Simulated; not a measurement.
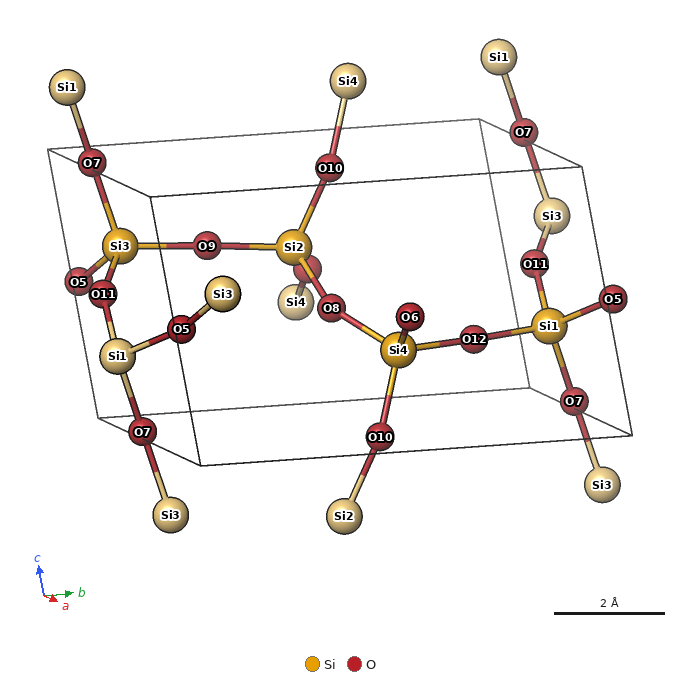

Figure 1. The structure (ball-and-stick view of the cell of the calculation, seen slightly off an axis; neighbours outside the cell are drawn fainter; atoms are numbered from 1 in the order of the input).

Field-gradient calculation of SiO2

- system: SiO2 (P2₁, 12 atoms in the cell)
- method: DFT, r2SCAN, plane-wave PAW, default files, scalar-relativistic, no spin polarisation

It belongs to a series of runs on one base structure; here: functional r2SCAN at the relaxed positions. Figures and captions count atoms from 1; the log counts them from 0 in places.

The input
```yaml
crystal:
  lattice:
    - [5.186797, 0.0, 0.0]
    - [0.0, 8.464716, 0.0]
    - [-2.551056, 0.0, 4.561638]
  atoms:
    - { symbol: Si, position: [0.6173466307, 0.9390875543, 0.3465008118] }
    - { symbol: Si, position: [0.3826533693, 0.4390875543, 0.6534991882] }
    - { symbol: Si, position: [0.286045591, 0.0633024307, 0.6833208495] }
    - { symbol: Si, position: [0.713954409, 0.5633024307, 0.3166791505] }
    - { symbol: O, position: [0.9340047333, 0.0289109752, 0.4930752192] }
    - { symbol: O, position: [0.0659952667, 0.5289109752, 0.5069247808] }
    - { symbol: O, position: [0.4047989763, 0.0094241003, 0.0206993363] }
    - { symbol: O, position: [0.5389860795, 0.4655913976, 0.4525370908] }
    - { symbol: O, position: [0.338179183, 0.2511845418, 0.6734896045] }
    - { symbol: O, position: [0.5952010237, 0.5094241003, 0.9793006637] }
    - { symbol: O, position: [0.4610139205, 0.9655913976, 0.5474629092] }
    - { symbol: O, position: [0.661820817, 0.7511845418, 0.3265103955] }
kpoints:
  mp_grid: { grid: [6, 3, 6] }
scf:
  occupations: { method: fermi_dirac, width: 0.01 }
hamiltonian:
  xc: r2scan
  pseudopotentials: { kind: paw }
output:
  forces: true
  stress: true
  populations: true
  efg: { quadrupole_moments_barn: { O: -0.02558 }, contact_densities: true }
  write_density: true
  write_potential: true
  elf: true
  volumetric_format: npy
```

Launched with:
```bash
dft run input.yaml --threads 1 --pin off --max-ram 3072MiB --backend cpu --events-out ev --progress --plain --runs-dir out
```

What the program printed
```
Engine: dft, aarch64-unknown-linux-gnu
Pseudopotentials: kind: paw
Pseudopotential: Si, paw, valence charge 4, recommended cutoff 500 eV (meta_gga), Si.paw
Pseudopotential: O, paw, valence charge 6, recommended cutoff 500 eV (meta_gga), O.paw
Functional definition: r2SCAN
  parameter k0 = 0.174
  parameter k1 = 0.065
  parameter a1 = 4.9479
  exchange = r2scan_x(k0 = k0, k1 = k1, a1 = a1)
  correlation = r2scan_c
Crystal: 12 atoms, lattice volume = 200.278 Å³
Basis set: ecut = 500 eV, 5121 PW (Γ), exchange–correlation on 160×256×160 points (64 copies of the dense FFT grid, shifted against one another)
Bands: 44, of which v1, the nominal top of the filled ones, is band 32 counted from 1 (31 counted from 0)
Symmetry: 2 space group operations
Space group: P21 (ITA 4), of the structure as read, at distance tolerance 5.9e-5 Å
k-points: 40 of 108 (time reversal used)
Non-local potential: Si, projectors of the file, l = 0: 2, l = 1: 2, l = 2: 2
Non-local potential: O, projectors of the file, l = 0: 2, l = 1: 2, l = 2: 1
PAW form: soft (Blöchl's): semilocal exchange-correlation on the pseudo side does not see the compensation charge
PAW frozen core: Si, regenerated for the run's functional (the file was generated under x = pbe(κ = 0.804, μ = 0.2195149727645171), c = pbe(β = 0.06672455060314922))
PAW frozen core: O, regenerated for the run's functional (the file was generated under x = pbe(κ = 0.804, μ = 0.2195149727645171), c = pbe(β = 0.06672455060314922))
PAW one-centre angular grid: Si, 302 points (default); XC on 160 Gauss nodes
PAW one-centre angular grid: O, 302 points (default); XC on 160 Gauss nodes
Initial density: superposition of atomic densities (neutral atoms: chi_scale 0, normalization atom), corrected by the library's trained network
Initial wavefunctions: pseudopotential atomic-orbital guess
Functional: x = r2scan, c = r2scan; τ floored in thin density (d = 2e-4 eV/Å³)
SCF iter   1: F=—  HF=-7119.779849 eV  |F-HF|=—  |Δ(HF+E_count)|=         —  Δρ=6.22e-3  dr2=7.59e-2  dr2_τ=9.80e-1  ethr=1.77e-3  ⟨swp⟩=7.8  Hψ=9308  notcnv=0  defer=23
preconditioner: auto → Resta (q_TF=auto, 2.256 Å⁻¹)  ε∞=2.4  [insulator: Δε(μ)=6.092 eV  Ē_g=17.487 eV  σ=0.010 eV  W_gap=1.00  n_scr=36 (ndim 8)  ℏωp=21.0 eV  f_vac=0.305  D(μ)=0.00/eV (n_scr^D=0)  ε∞_Penn≈2.4]
SCF iter   2: F=—  HF=-7120.097269 eV  |F-HF|=—  |Δ(HF+E_count)|=   3.17e-1  Δρ=4.03e-3  dr2=1.98e-2  dr2_τ=1.85e-3  ethr=1.19e-4  ⟨swp⟩=3.3  Hψ=3863  notcnv=0  defer=235
SCF iter   3: F=—  HF=-7120.095236 eV  |F-HF|=—  |Δ(HF+E_count)|=   2.03e-3  Δρ=6.03e-4  dr2=7.20e-4  dr2_τ=2.16e-4  ethr=3.09e-5  ⟨swp⟩=2.0  Hψ=2730  notcnv=0  defer=235
SCF iter   4: F=—  HF=-7120.095264 eV  |F-HF|=—  |Δ(HF+E_count)|=   2.77e-5  Δρ=1.80e-4  dr2=3.64e-5  dr2_τ=3.69e-6  ethr=1.12e-6  ⟨swp⟩=2.2  Hψ=3014  notcnv=0  defer=235
SCF iter   5: F=—  HF=-7120.095276 eV  |F-HF|=—  |Δ(HF+E_count)|=   1.15e-5  Δρ=7.92e-5  dr2=1.11e-5  dr2_τ=7.86e-7  ethr=5.69e-8  ⟨swp⟩=2.0  Hψ=2866  notcnv=0  defer=235
SCF iter   6: F=—  HF=-7120.095277 eV  |F-HF|=—  |Δ(HF+E_count)|=   9.71e-7  Δρ=3.83e-5  dr2=2.96e-6  dr2_τ=6.23e-8  ethr=1.74e-8  ⟨swp⟩=2.6  Hψ=2650  notcnv=0  defer=235
SCF iter   7: F=-7120.095277 eV  HF=-7120.095277 eV  |F-HF|=1.34e-7  |Δ(HF+E_count)|=   3.19e-7  Δρ=6.59e-6  dr2=8.74e-8  dr2_τ=4.47e-9  ethr=1.56e-10  ⟨swp⟩=17.1  Hψ=15554  notcnv=0
SCF 1 converged in 7 iterations: F = -7120.095277 eV  dr2 = 8.74e-8
  greatest PAW one-centre occupation: 0.866 electrons in one spin orbital (limit 2), on the O atom at site 10 (counted from 0), in its partial waves of l = 0
WARN: The input density's exchange-correlation potential varies sharply where the density is thin. Do not read a vacuum level from v_tot or v_xc, or from such a field of the output density. On a cell that repeats whose density bears no net charge and no dipole along the vacuum's axis use v_es (v_loc + v_h of the components); under efield.dipole_correction with no amplitude use v_es + v_field, which holds any external_charges[].barrier, or the levels of the report's work_function block, which leave it out; under a non-zero efield.amplitude the vacuum is tilted and has no level; on a cell that repeats and bears such a dipole with no correction it is tilted too, and efield.dipole_correction with no amplitude gives each side of its ramp a level where efield: is served; in a cell that repeats whose density bears a net charge (total_charge, or a fill off its count) it is curved and has none; of a slab under crystal.periodic whose density bears no net charge use v_es, which has a level on each side, short of where the two are joined; of another it falls or rises all the way out and has none; of a slab beside external_charges read slab_vacuum_level instead, which it has where they leave it neutral. The grid or the basis barely resolves most such structure, and the values can differ between equally converged runs; as a rule a tighter scf.convergence.dr2_threshold does not remove it. Where the density itself ripples (under the LDA too) a higher basis.ecutwfc lessens it. The files hold the spikes' plane waves up to the density's cutoff. Files: v_tot and the like, and their columns of v_z.tsv (output.write_potential); v_xc and the like, and their columns of v_comp_z.tsv (output.write_potential_components); where files of the output density stand in their place, no point of their own thin density is over the threshold below, and this is of outcome.potential() and, of a run that writes arrays (npy), the arrays of these names. Measured: with its Gaussian average of σ = 0.25 Å subtracted twice, the exchange-correlation potential is over 0.1 eV at 126 of the grid points where the equally averaged density (valence and model cores) is under 1e-3 e/Å³, and 2.98 eV at the most among them, at an averaged density of 8.5e-4 e/Å³. See output.write_potential in the manual, Limitations
SCF converged after 7 iterations
Free energy (F): -7120.095277 eV
Harris-Foulkes:  -7120.095277 eV  (|F-HF|=1.34e-7)
Internal energy: -7120.095277 eV  (E = F + TS)
E sigma→0 (E₀):  -7120.095277 eV
Fermi energy:    2.835708 eV
--- Per-component energies (eV) ---
  E_band       = -471.761898
  E_kinetic    = 1613.290389
  E_local      = -5085.045264  (includes V_loc(G=0)·N_el)
  E_nonlocal   = 469.214769
  E_hartree    = 1918.498860
  E_xc         = -796.955091
  E_vxc        = -1055.405018  (∫ρ·V_xc dr)
  E_paw        = -3367.142006  (= ΣΔE_a)
  E_vpaw       = -317.816390  (= ΣTr[D̂ρ^β])
  E_aug_tail   = 0.008495  (compensation charges beyond the density's cutoff)
  E_vtau       = 67.003671  (kinetic-family band-sum trace: ∫τ·v_τ [+ j·A + Jᵃ·Aᵃ] dr)
  E_ewald      = -1871.404169
  E_core_change = -0.561259  (= ΣΔE_core)
  E_smearing   = -0.000000  (= −TS)
  E_closure    = 0.000000  (closes the sum)
  Σ components = -7120.095277   (vs F -7120.095277, Δ=0.00e0)
--- Forces (eV/Å), atoms counted from 1 ---
  atom   1  Si    -0.01112154    -0.01003183    -0.00389946
  atom   2  Si     0.01112154    -0.01003183     0.00389946
  atom   3  Si    -0.00827819     0.01191666     0.00378637
  atom   4  Si     0.00827819     0.01191666    -0.00378637
  atom   5  O      0.02179295    -0.13943626     0.03554199
  atom   6  O     -0.02179295    -0.13943626    -0.03554199
  atom   7  O      0.13936735    -0.04466467    -0.01461094
  atom   8  O     -0.01834356     0.18211657     0.06907688
  atom   9  O     -0.00229222     0.00005740    -0.01216535
  atom  10  O     -0.13936735    -0.04466467     0.01461094
  atom  11  O      0.01834356     0.18211657    -0.06907688
  atom  12  O      0.00229222     0.00005740     0.01216535
  max |Σ_I F_I| component: 8.42e-5 eV/Å
--- Stress (GPa, compression-positive) ---
       -5.029421      -0.000000      -0.036715
       -0.000000      -4.590962      -0.000000
       -0.036714      -0.000000      -5.304945
  P = ⅓ Tr σ = -4.9751 GPa (-49.751 kbar)
--- PAW observables at the nuclei: V_zz in 10²¹ V/m², potentials from the cell's mean, atoms counted from 1 ---
  atom   1  Si V_zz =    +0.259185   η = 0.1472   by run symmetry: allowed
            electrostatic potential = -1351.159540 V   contact ρ = 12778.879697 e/Å³
  atom   2  Si V_zz =    +0.259185   η = 0.1472   by run symmetry: allowed
            electrostatic potential = -1351.159540 V   contact ρ = 12778.879697 e/Å³
  atom   3  Si V_zz =    +0.209154   η = 0.2572   by run symmetry: allowed
            electrostatic potential = -1351.159969 V   contact ρ = 12778.882069 e/Å³
  atom   4  Si V_zz =    +0.209154   η = 0.2572   by run symmetry: allowed
            electrostatic potential = -1351.159969 V   contact ρ = 12778.882069 e/Å³
  atom   5  O  V_zz =   +10.494606   η = 0.0483   by run symmetry: allowed   C_q = -6.4911 MHz
            electrostatic potential = -616.681680 V   contact ρ = 2147.859475 e/Å³
  atom   6  O  V_zz =   +10.494606   η = 0.0483   by run symmetry: allowed   C_q = -6.4911 MHz
            electrostatic potential = -616.681680 V   contact ρ = 2147.859475 e/Å³
  atom   7  O  V_zz =   +10.503375   η = 0.0590   by run symmetry: allowed   C_q = -6.4966 MHz
            electrostatic potential = -616.678489 V   contact ρ = 2147.860149 e/Å³
  atom   8  O  V_zz =   +10.297592   η = 0.0897   by run symmetry: allowed   C_q = -6.3693 MHz
            electrostatic potential = -616.690444 V   contact ρ = 2148.040547 e/Å³
  atom   9  O  V_zz =   +10.685673   η = 0.0056   by run symmetry: allowed   C_q = -6.6093 MHz
            electrostatic potential = -616.686518 V   contact ρ = 2147.584770 e/Å³
  atom  10  O  V_zz =   +10.503375   η = 0.0590   by run symmetry: allowed   C_q = -6.4966 MHz
            electrostatic potential = -616.678489 V   contact ρ = 2147.860149 e/Å³
  atom  11  O  V_zz =   +10.297592   η = 0.0897   by run symmetry: allowed   C_q = -6.3693 MHz
            electrostatic potential = -616.690444 V   contact ρ = 2148.040547 e/Å³
  atom  12  O  V_zz =   +10.685673   η = 0.0056   by run symmetry: allowed   C_q = -6.6093 MHz
            electrostatic potential = -616.686518 V   contact ρ = 2147.584770 e/Å³
--- Band table (eV; the first three rows and the last of 40) ---
  k-point 0: bands = ["-20.4125", "-20.0016", "-19.1002", "-18.4894", "-18.4842", "-18.4777", "-18.4745", "-18.4707", "-10.0718", "-8.9287", "-6.7703", "-6.0473", "-5.9949", "-5.9541", "-5.7655", "-5.7008", "-3.1279", "-2.7564", "-2.6442", "-2.5332", "-2.4414", "-2.1283", "-2.1057", "-2.0878", "-2.0356", "-2.0075", "-1.3043", "-1.0733", "-0.3763", "-0.2473", "-0.2292", "-0.1995", "5.8527", "8.1379", "8.6649", "9.2403", "9.6024", "9.6486", "9.7113", "10.0006", "10.8573", "10.9739", "12.2573", "12.3275"]
  k-point 1: bands = ["-20.3455", "-19.9280", "-19.1865", "-18.5884", "-18.4967", "-18.4877", "-18.4802", "-18.4755", "-9.8671", "-8.7227", "-7.0057", "-6.0788", "-6.0088", "-5.9108", "-5.7010", "-5.6159", "-3.1471", "-2.7514", "-2.7189", "-2.4899", "-2.4801", "-2.3454", "-2.2218", "-2.0626", "-1.9363", "-1.8384", "-1.3436", "-1.2508", "-0.5162", "-0.4105", "-0.3407", "-0.2228", "6.1919", "8.4648", "8.7659", "9.4177", "9.6401", "9.7117", "10.0385", "10.2141", "10.7722", "11.2387", "11.5258", "12.0974"]
  k-point 2: bands = ["-20.1671", "-19.7304", "-19.4083", "-18.8678", "-18.5071", "-18.4929", "-18.4852", "-18.4810", "-9.3584", "-8.2082", "-7.5220", "-6.4151", "-5.8926", "-5.7826", "-5.5678", "-5.5043", "-3.1830", "-2.8270", "-2.7626", "-2.6967", "-2.6099", "-2.3923", "-2.2993", "-2.0373", "-1.7805", "-1.5638", "-1.5169", "-1.4788", "-0.8801", "-0.6900", "-0.6454", "-0.2295", "7.0601", "8.9869", "9.1573", "9.2964", "9.8397", "9.9177", "10.5155", "10.6077", "10.7250", "11.1040", "11.7968", "11.8807"]
  k-point 39: bands = ["-19.9541", "-19.7961", "-19.3366", "-19.1470", "-18.4975", "-18.4973", "-18.4916", "-18.4893", "-8.8843", "-8.4842", "-7.2951", "-6.8521", "-5.6911", "-5.6839", "-5.5365", "-5.5145", "-3.1544", "-3.0891", "-2.8116", "-2.7303", "-2.5549", "-2.5430", "-2.1804", "-2.1002", "-1.9087", "-1.7405", "-1.2294", "-1.1478", "-1.0036", "-0.8753", "-0.6406", "-0.3457", "8.3556", "8.3978", "8.8681", "9.0074", "9.8846", "10.1744", "10.5709", "10.6168", "11.1560", "11.3110", "11.6112", "11.7241"]
--- Löwdin populations: 12 sites ---
  site symbol       q [e]
     0     Si      2.1173
     1     Si      2.1173
     2     Si      2.1170
     3     Si      2.1170
     4      O      6.8343
     5      O      6.8343
     6      O      6.8342
     7      O      6.8337
     8      O      6.8360
     9      O      6.8342
    10      O      6.8337
    11      O      6.8360
  spilling = 0.013360 (of n_electrons = 64.000000)
```

File populations.tsv
```
# site	symbol	l	j	q
# orbitals = lowdin
# n_electrons = 64.000000
# spilling = 0.013360
0	Si	0_3S	-	0.657387
0	Si	1_3P	-	1.459891
1	Si	0_3S	-	0.657387
1	Si	1_3P	-	1.459891
2	Si	0_3S	-	0.657470
2	Si	1_3P	-	1.459565
3	Si	0_3S	-	0.657470
3	Si	1_3P	-	1.459565
4	O	0_2S	-	1.599292
4	O	1_2P	-	5.235003
5	O	0_2S	-	1.599292
5	O	1_2P	-	5.235003
6	O	0_2S	-	1.599297
6	O	1_2P	-	5.234914
7	O	0_2S	-	1.603395
7	O	1_2P	-	5.230276
8	O	0_2S	-	1.591900
8	O	1_2P	-	5.244080
9	O	0_2S	-	1.599297
9	O	1_2P	-	5.234914
10	O	0_2S	-	1.603395
10	O	1_2P	-	5.230276
11	O	0_2S	-	1.591900
11	O	1_2P	-	5.244080
```

File rho_z.tsv
```
# z_ang	rho[e/angstrom^3]
# format = dft-planar-average/11
# lattice	5.186797000	0.000000000	0.000000000
# lattice	0.000000000	8.464716000	0.000000000
# lattice	-2.551056000	0.000000000	4.561638000
# sites	12
# site	14	2.318108677	7.949109446	1.580611270
# site	14	0.317632323	3.716751446	2.981026730
# site	14	-0.259529340	0.535837098	3.117062353
# site	14	2.895270340	4.768195098	1.444575647
# site	8	3.586630452	0.244723194	2.249230657
# site	8	-0.950889452	4.477081194	2.312407343
# site	8	2.046804950	0.079772333	0.094422879
# site	8	1.641163919	3.941098953	2.064310390
# site	8	0.035957075	2.126205810	3.072215772
# site	8	0.588936050	4.312130333	4.467215121
# site	8	0.994577081	8.173456953	2.497327610
# site	8	2.599783925	6.358563810	1.489422228
0.000000	3.201695e-1
0.130663	3.081154e-1
0.261326	2.755400e-1
0.391988	2.318986e-1
0.522651	1.884836e-1
0.653314	1.540673e-1
0.783977	1.329119e-1
0.914640	1.255928e-1
1.045302	1.320346e-1
1.175965	1.527566e-1
1.306628	1.863009e-1
1.437291	2.276804e-1
1.567954	2.718712e-1
1.698616	3.181305e-1
1.829279	3.692403e-1
1.959942	4.279148e-1
2.090605	4.946068e-1
2.221268	5.660880e-1
2.351930	6.336288e-1
2.482593	6.833195e-1
2.613256	7.017222e-1
2.743919	6.833195e-1
2.874582	6.336288e-1
3.005244	5.660880e-1
3.135907	4.946068e-1
3.266570	4.279148e-1
3.397233	3.692403e-1
3.527896	3.181305e-1
3.658558	2.718712e-1
3.789221	2.276804e-1
3.919884	1.863009e-1
4.050547	1.527566e-1
4.181210	1.320346e-1
4.311872	1.255928e-1
4.442535	1.329119e-1
4.573198	1.540673e-1
4.703861	1.884836e-1
4.834524	2.318986e-1
4.965186	2.755400e-1
5.095849	3.081154e-1
```

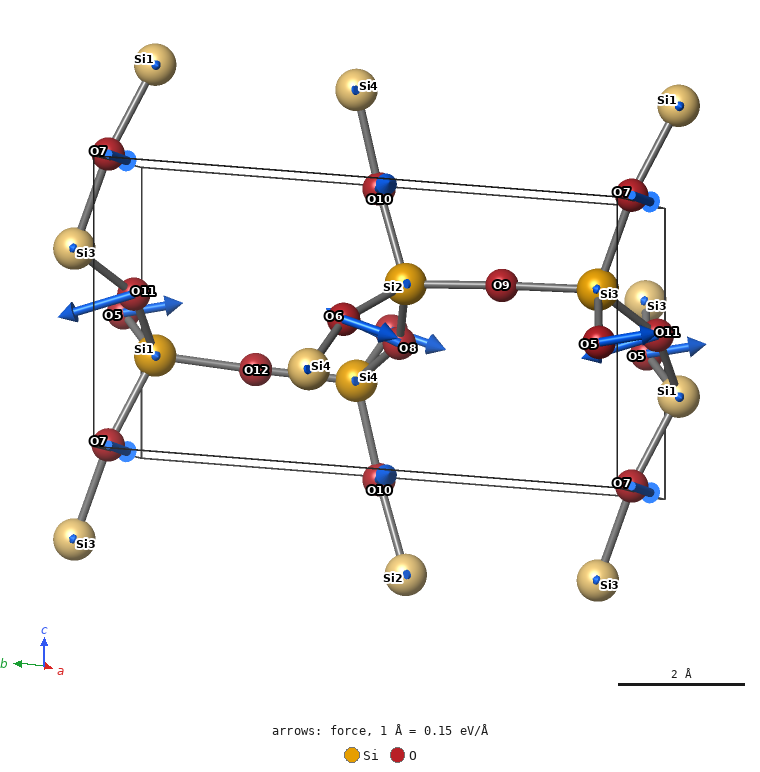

Figure 2. Forces on the atoms as blue arrows (ball-and-stick view of the cell of the calculation, seen at an oblique angle; neighbours outside the cell are drawn fainter; atoms are numbered from 1 in the order of the input); the smallest are left out. The largest act on O8, O11 (0.20 eV/Å); O5, O6, O7, O10 (0.15 eV/Å). The geometry is not a stationary point of this energy.

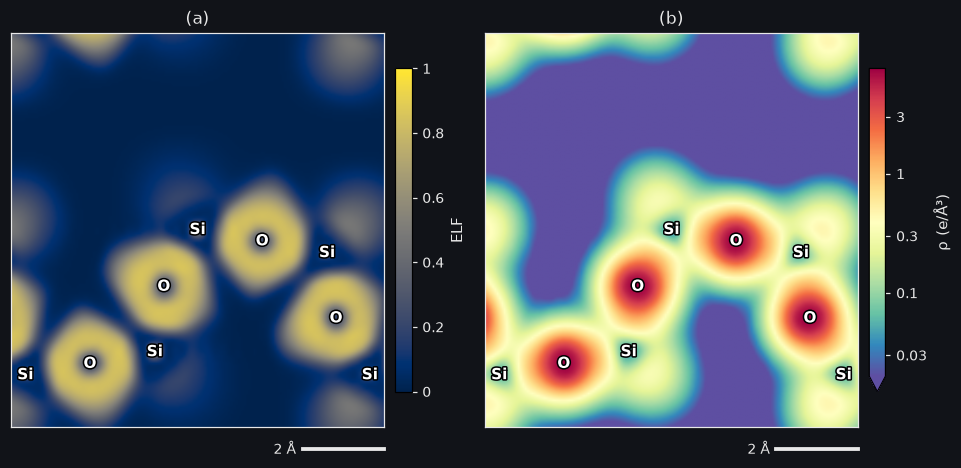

Figure 3. (a) ELF; (b) valence electron density on the (101) plane of the conventional cell. The section cuts through Si and O sites. The density dies away to nearly zero in the voids. In a PAW calculation such maps are meaningful between the atoms, not at the nuclei.

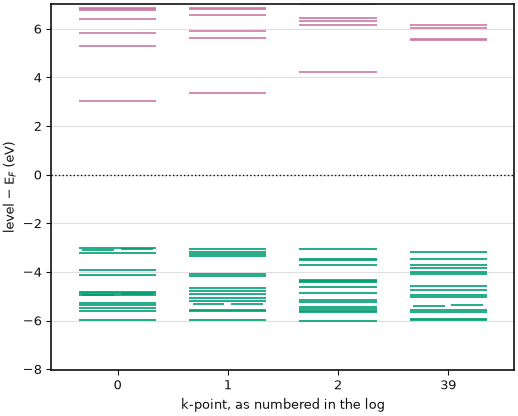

Figure 4. Kohn–Sham levels near the Fermi level (dotted) at the few k-points that the log prints; levels within 0.02 eV of each other stand side by side. Among these points the highest filled and lowest empty levels are 6.05 eV apart, which is the gap on the mesh.

Key numbers

| quantity | value |
| --- | --- |
| outcome | converged |
| space group (tolerance 0.01 Å) | P2₁ (4) |
| electrons treated | 64 |
| free energy | −7120.0953 eV |
| Fermi energy | 2.836 eV |
| gap on the k-point mesh | 6.05 eV |
| pressure | −4.98 GPa |
| field gradient V_zz (10²¹ V/m²) | Si 0.26, Si 0.26, Si 0.21, Si 0.21, O 10.49, O 10.49, O 10.50, O 10.30 (the first 8 of 12 sites) |
| largest force (length of the vector) | 0.196 eV/Å |
| hardware | 1 thread of Arm Neoverse V2, 128 GiB of memory available, shared host |
| wall time | 1.8 min |
| peak memory | 0.89 GiB |

Remarks

The program warns: the exchange-correlation potential is rough where the density is thin.
